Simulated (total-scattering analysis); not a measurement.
# Heat capacity and thermal expansion of rutile-type SiO₂

576 atoms of rutile-type SiO₂ were heated step by step at zero pressure. The method: classical molecular dynamics, Morse and Coulomb pair potential with partial charges (Pedone, Malavasi, Menziani, Cormack and Segre, J. Phys. Chem. B 110, 11780 (2006)). Each point is an average over 5.2 ps; the energy holds the mean potential energy and 3/2 kT of motion. The runs at 1840 and 2800 K are left out, neither a sound crystal nor a full liquid.

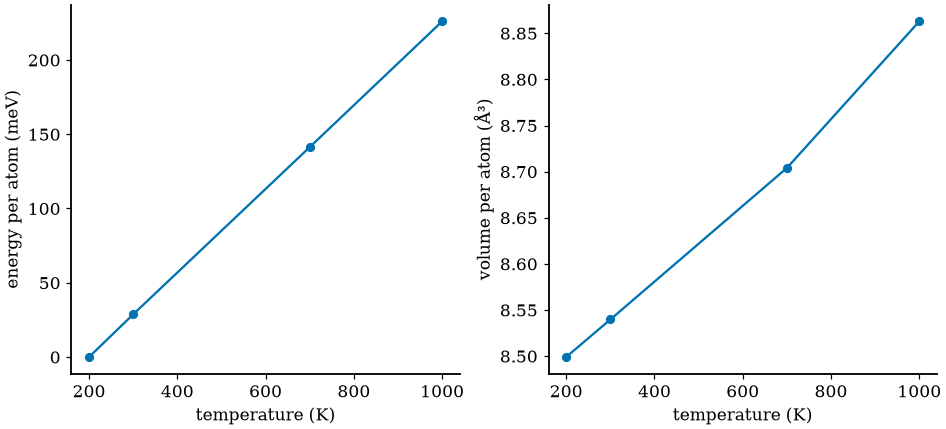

In the crystal the energy rises in a nearly straight line. Up to 700 K its slope is 3.28 k per atom (k is Boltzmann's constant). Classical mechanics gives 3 k for atoms on harmonic springs, half in motion and half in the springs: the rule of Dulong and Petit. The small difference comes from forces that aren't quite harmonic. Quantum effects, which this run leaves out, would lower it at low temperature. The volume per atom grows with it. A straight line up to 700 K means a linear expansion coefficient of 16 × 10⁻⁶ per K (a third of the relative slope of the volume). That is this potential's value, not a measured one. None of the runs shown melted in its few picoseconds. A small perfect crystal without a surface can be heated well beyond its melting point before it melts.

Unless a measurement is named, the values are calculated.

Cost of the run (LAMMPS, dynamics of 58198 steps in all, SiO2, 576 atoms): 3.6 min of wall time on 1 thread of Arm Neoverse V1, shared host.
